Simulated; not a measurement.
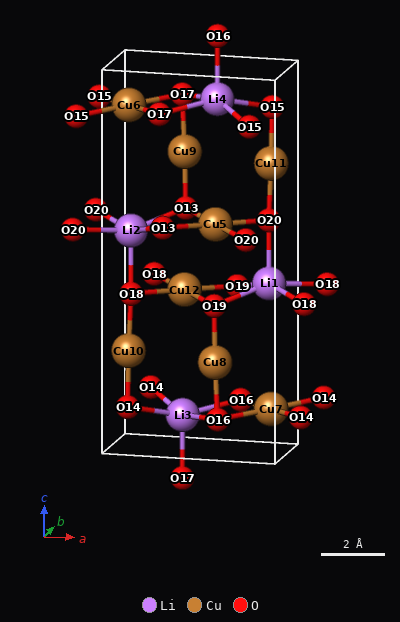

**Figure 1.** The input geometry (ball-and-stick view of the cell of the calculation, seen slightly off an axis; bonded neighbours outside the cell are drawn too; atoms are numbered from 1 in the order of the input). Near neighbours in the crystal (not all of them lie inside the picture): Li has 5 O at 2.08 to 2.13 Å; Cu has 4 O at 1.99 to 2.01 Å; Cu has 2 O at 1.86 to 1.88 Å; O has 3 Cu at 1.86 to 1.99 Å and 2 Li at 2.10 Å; O has 3 Cu at 1.88 to 2.01 Å and 3 Li at 2.08 to 2.13 Å.

**Run report: LiCu2O2, single-point calculation (part 1 of 2)**

The run: single-point calculation of LiCu2O2 (Pnma, 20 atoms in the cell). Method and program: DFT PBE, scalar-relativistic, plane waves, PAW, spin-polarised.

The structure derives from a Materials Project entry. Figures and captions count atoms from 1; the log counts them from 0 in places.

**What the program printed**
```
Engine: dft, x86_64-unknown-linux-gnu
Pseudopotentials: kind: paw
Pseudopotential: Li, paw, valence charge 3, recommended cutoff 420 eV (normal), Li.paw
Pseudopotential: Cu, paw, valence charge 19, recommended cutoff 420 eV (normal), Cu.paw
Pseudopotential: O, paw, valence charge 6, recommended cutoff 420 eV (normal), O.paw
Functional definition: PBE
  parameter kappa = 0.804
  parameter beta = 0.06672455060314922
  exchange = pbe_x(kappa = kappa, mu = beta*pi^2/3)
  correlation = pbe_c(beta = beta)
Crystal: 20 atoms, lattice volume = 209.435 Å³
Basis set: ecut = 420 eV, 4089 PW (Γ), exchange–correlation on 80×40×180 points (8 copies of the dense FFT grid, shifted against one another)
Bands: 129, of which v1, the nominal top of the filled ones, is band 106 counted from 1 (105 counted from 0)
Symmetry: 4 space group operations
Space group: Pmn21 (ITA 31), of the structure as read, at distance tolerance 5.9e-5 Å
Magnetic group: BNS 62.445 (UNI 543), of the structure as read, at distance tolerance 5.9e-5 Å
k-points: 84 of 288 (time reversal used)
Non-local potential: Li, projectors of the file, l = 0: 3, l = 1: 2, l = 2: 1
Non-local potential: Cu, projectors of the file, l = 0: 3, l = 1: 2, l = 2: 3, l = 3: 1
Non-local potential: O, projectors of the file, l = 0: 2, l = 1: 2, l = 2: 1
PAW form: soft (Blöchl's): semilocal exchange-correlation on the pseudo side does not see the compensation charge
PAW one-centre angular grid: Li, 110 points (default); XC on 64 Gauss nodes
PAW one-centre angular grid: Cu, 590 points (default); XC on 64 Gauss nodes
PAW one-centre angular grid: O, 110 points (default); XC on 64 Gauss nodes
Initial density: read from a saved state, or passed on in memory by an earlier SCF of this step, an earlier step, the calling program or the single point that the run made first
Stability of the state it starts from, as read at its close in the collinear treatment: not read negative (Ritz values of 1 − χ₀K, real part plus size of imaginary part, from 1.0 to 1.1, by its mixing steps under the symmetry group of the SCF that read it); its run was given moments
Starting moments: Σ|m| = 2.36 μB on 4 of 20 sites; this step starts from the density that it was given
Initial wavefunctions: pseudopotential atomic-orbital guess
Functional: x = pbe(κ = 0.804, μ = 0.2195149727645171), c = pbe(β = 0.06672455060314922)
iter 1 solved again at ethr=1.75e-7 eV; its pass at ethr=3.10e-3 eV (dr2=3.72e-4 eV) is discarded
SCF iter   1: F=—  HF=-58358.664784 eV  |F-HF|=—  |Δ(HF+E_count)|=         —  Δρ=4.30e-7 (↑4.30e-7 ↓4.30e-7)  dr2=1.09e-9  dr2_m=5.67e-12  M=0.000 μB ∫|m|=4.148 μB  β_m=0.30  ethr=1.75e-7  ⟨swp⟩=3.0  Hψ=128398  notcnv=0
eigensolver tolerance schedule: the retry pair's looser diagonalisation over-reported the residual by 340207.18 of it (diagonalisation noise at an unbounded share of the residual, at the tolerance the schedule requests for it); recorded, not acted on — ethr = c·dr2/N_el stays at c = 1.0e-1
preconditioner: auto → Resta (q_TF=auto, 2.734 Å⁻¹)  ε∞=8.4  [insulator: Δε(μ)=0.347 eV  Ē_g=11.137 eV  σ=0.050 eV  W_gap=1.00  n_scr=80 (ndim 8)  ℏωp=30.4 eV  f_vac=0.031  D(μ)=0.00/eV (n_scr^D=0)  ε∞_Penn≈8.4]
spin=Collinear: Resta preconditioning applied to the charge; magnetization (m = ρ↑ − ρ↓) channel mixes plain (no charge-response kernel on spin).
SCF iter   2: F=—  HF=-58358.664612 eV  |F-HF|=—  |Δ(HF+E_count)|=   1.73e-4  Δρ=2.30e-7 (↑2.30e-7 ↓2.30e-7)  dr2=3.02e-10  dr2_m=1.39e-12  M=0.000 μB ∫|m|=4.148 μB  β_m=0.25  ethr=1.00e-12  ⟨swp⟩=7.3  Hψ=83369  notcnv=0
SCF iter   3: F=-58358.664612 eV  HF=-58358.664612 eV  |F-HF|=1.02e-10  |Δ(HF+E_count)|=  5.82e-11  Δρ=1.38e-7 (↑1.38e-7 ↓1.37e-7)  dr2=1.10e-10  dr2_m=1.86e-12  M=-0.000 μB ∫|m|=4.148 μB  ethr=1.00e-12  ⟨swp⟩=1.0  Hψ=44016  notcnv=0
SCF 1 converged in 3 iterations: F = -58358.664612 eV  dr2 = 1.10e-10
  greatest PAW one-centre occupation: 1.000 electrons in one spin orbital (limit 2), on the Cu atom at site 6 (counted from 0), in its partial waves of l = 0
NSCF: frozen V_eff on 64 k-points
NSCF: frozen V_eff on 64 k-points
NSCF: frozen V_eff on 64 k-points
NSCF: frozen V_eff on 64 k-points
NSCF: frozen V_eff on 64 k-points
NSCF: frozen V_eff on 20 k-points
NSCF: frozen V_eff on 17 k-points
NSCF: frozen V_eff on 25 k-points
NSCF: frozen V_eff on 17 k-points
NSCF: frozen V_eff on 14 k-points
NSCF: frozen V_eff on 22 k-points
NSCF: frozen V_eff on 6 k-points
NSCF: frozen V_eff on 11 k-points
NSCF: frozen V_eff on 3 k-points
SCF converged after 3 iterations
Magnetization: -0.0000 μB (106.0000 up, 106.0000 down)
Absolute magnetization: 4.1180 μB (∫|ρ↑−ρ↓|, with the PAW one-centre terms)
Spin contamination: 1.9577 ħ² per cell (⟨S²⟩ above its minimum at these occupations)
Per-site moments (μB) at R_I (Å): [(-0.007254230161789682, 0.8590343549098702), (0.007254231462815327, 0.8590344040361897), (0.007254231462815238, 0.8590344040361897), (-0.007254230161789793, 0.8590343549098702), (0.5343489543220825, 0.8214149930153432), (-0.5343489661201236, 0.8214149554816984), (0.5343489543220823, 0.8214149930153429), (-0.005039403244869064, 0.7671095978012331), (0.005039419992766253, 0.767109517669718), (0.005039419992766063, 0.7671095176697176), (-0.005039403244868778, 0.7671095978012331), (-0.5343489661201227, 0.8214149554816983), (0.19235414587156713, 0.767109517669718), (0.19235414587156732, 0.7671095176697176), (-0.19235415324078786, 0.7671095978012331), (0.17925104679539894, 0.7762553563981217), (-0.17925103297998432, 0.7762552885442852), (-0.17925103297998446, 0.7762552885442856), (-0.19235415324078753, 0.7671095978012331), (0.17925104679539908, 0.7762553563981224)]
Free energy (F): -58358.664612 eV
Harris-Foulkes:  -58358.664612 eV  (|F-HF|=1.02e-10)
Internal energy: -58358.664612 eV  (E = F + TS)
E sigma→0 (E₀):  -58358.664612 eV
Fermi energy:    9.811400 eV
--- Per-component energies (eV) ---
  E_band       = -4111.312585
  E_kinetic    = 3867.119613
  E_local      = -45174.858117  (includes V_loc(G=0)·N_el)
  E_nonlocal   = 3383.111398
  E_hartree    = 19739.473410
  E_xc         = -1341.651002
  E_vxc        = -1722.315659  (∫ρ·V_xc dr)
  E_paw        = -14648.811655  (= ΣΔE_a)
  E_vpaw       = -3943.337802  (= ΣTr[D̂ρ^β])
  E_aug_tail   = 0.021740  (compensation charges beyond the density's cutoff)
  E_ewald      = -24183.069998
  E_smearing   = -0.000000  (= −TS)
  E_closure    = 0.000000  (closes the sum)
  Σ components = -58358.664612   (vs F -58358.664612, Δ=0.00e0)
--- Forces (eV/Å), atoms counted from 1 ---
  atom   1  Li    -0.00193686     0.00000000     0.00118796
  atom   2  Li     0.00193682    -0.00000000    -0.00118790
  atom   3  Li    -0.00193682     0.00000000    -0.00118790
  atom   4  Li     0.00193686    -0.00000000     0.00118796
  atom   5  Cu    -0.00004328     0.00000000    -0.00055302
  atom   6  Cu    -0.00004313     0.00000000     0.00055293
  atom   7  Cu     0.00004328    -0.00000000    -0.00055302
  atom   8  Cu    -0.00003225     0.00000000     0.00013776
  atom   9  Cu     0.00003233    -0.00000000    -0.00013748
  atom  10  Cu    -0.00003233     0.00000000    -0.00013748
  atom  11  Cu     0.00003225    -0.00000000     0.00013776
  atom  12  Cu     0.00004313    -0.00000000     0.00055293
  atom  13  O      0.00012142     0.00000000    -0.00062137
  atom  14  O     -0.00012142    -0.00000000    -0.00062137
  atom  15  O      0.00012018     0.00000000     0.00061911
  atom  16  O      0.00127640     0.00000000    -0.00221951
  atom  17  O     -0.00127567    -0.00000000     0.00222147
  atom  18  O      0.00127567     0.00000000     0.00222147
  atom  19  O     -0.00012018    -0.00000000     0.00061911
  atom  20  O     -0.00127640    -0.00000000    -0.00221951
  max |Σ_I F_I| component: 9.82e-8 eV/Å
--- Stress (GPa, compression-positive) ---
        0.010356       0.000000      -0.000000
        0.000000       0.009318      -0.000000
       -0.000000      -0.000000      -0.017003
  P = ⅓ Tr σ = 0.0009 GPa (0.009 kbar)
--- Band table (eV; the first three rows and the last of 168) ---
  k-point 0 ↑: bands = ["-103.2864", "-103.2864", "-102.5688", "-102.5687", "-102.3178", "-102.3178", "-102.3113", "-102.3112", "-60.8980", "-60.8980", "-60.8830", "-60.8830", "-60.1565", "-60.1565", "-59.9918", "-59.9918", "-59.9787", "-59.9787", "-59.8839", "-59.8839", "-59.8555", "-59.8555", "-59.8499", "-59.8499", "-59.6250", "-59.6250", "-59.6216", "-59.6216", "-59.6181", "-59.6181", "-59.6080", "-59.6080", "-34.9636", "-34.9636", "-34.9417", "-34.9417", "-9.3242", "-9.2270", "-8.9158", "-8.8021", "-8.6320", "-8.6300", "-8.2602", "-8.2578", "3.0113", "3.2205", "3.2653", "3.4179", "3.4718", "3.8836", "4.1205", "4.2506", "4.4321", "4.4668", "4.4673", "5.1583", "5.2396", "5.3559", "5.3580", "5.4787", "5.7931", "5.8394", "6.2043", "6.2813", "6.2843", "6.3794", "6.7018", "6.7609", "6.7612", "6.7904", "6.9380", "7.0021", "7.0286", "7.0507", "7.1071", "7.1334", "7.1525", "7.1540", "7.1572", "7.2696", "7.3087", "7.3299", "7.4562", "7.5488", "7.5519", "7.6159", "7.6964", "7.7749", "7.8385", "7.8428", "7.8925", "7.9336", "8.0654", "8.0935", "8.0956", "8.2108", "8.4876", "8.6198", "8.6729", "8.7389", "8.7522", "8.7826", "9.2563", "9.2584", "9.6317", "9.6364", "10.6284", "10.6343", "11.2628", "11.4970", "11.5562", "12.4102", "13.1507", "13.9413", "14.3151", "15.1933", "15.4522", "16.3263", "17.0218", "17.5474", "18.0403", "18.2133", "18.8164", "18.9659", "19.2599", "20.7001", "21.1374", "21.2811", "21.4055"]
  k-point 1 ↑: bands = ["-103.2864", "-103.2864", "-102.5688", "-102.5687", "-102.3178", "-102.3178", "-102.3113", "-102.3113", "-60.8980", "-60.8980", "-60.8830", "-60.8830", "-60.1565", "-60.1565", "-59.9918", "-59.9918", "-59.9787", "-59.9787", "-59.8839", "-59.8839", "-59.8555", "-59.8555", "-59.8499", "-59.8499", "-59.6250", "-59.6250", "-59.6216", "-59.6216", "-59.6181", "-59.6181", "-59.6080", "-59.6080", "-34.9636", "-34.9636", "-34.9417", "-34.9417", "-9.3127", "-9.2452", "-8.8952", "-8.8160", "-8.6317", "-8.6303", "-8.2598", "-8.2581", "3.0705", "3.2062", "3.2698", "3.4392", "3.4810", "3.6575", "4.1264", "4.2212", "4.4668", "4.4673", "4.6919", "5.1850", "5.2365", "5.3562", "5.3577", "5.3721", "5.7978", "5.8367", "6.2145", "6.2709", "6.2941", "6.3634", "6.7056", "6.7439", "6.7651", "6.7860", "6.9559", "7.0132", "7.0344", "7.0548", "7.1151", "7.1384", "7.1454", "7.1522", "7.1538", "7.2583", "7.2875", "7.3108", "7.4669", "7.5317", "7.5572", "7.5978", "7.7119", "7.7724", "7.8390", "7.8419", "7.9008", "7.9292", "8.0939", "8.0953", "8.1032", "8.2074", "8.4883", "8.5854", "8.6849", "8.7284", "8.7411", "8.7704", "9.2736", "9.2744", "9.6323", "9.6358", "10.6293", "10.6334", "11.3429", "11.5153", "11.6106", "12.1441", "13.4416", "13.9187", "14.2335", "14.6952", "15.9729", "16.4881", "17.0318", "17.2016", "18.0950", "18.2973", "18.5758", "18.9964", "19.5649", "20.4084", "20.9552", "21.1861", "21.9363"]
```

Time and hardware: the run behind this (20 atoms in its input, 3 SCF iterations) took 2.8 min on 8 threads of Intel Xeon Platinum 8488C (Sapphire Rapids), with a peak memory of 4.2 GiB. Command: `dft run input.yaml --threads 8 --pin off --max-ram 22528MiB --backend cpu --events-out ev --progress --plain --runs-dir out`. The host was shared, and the program was a development build.
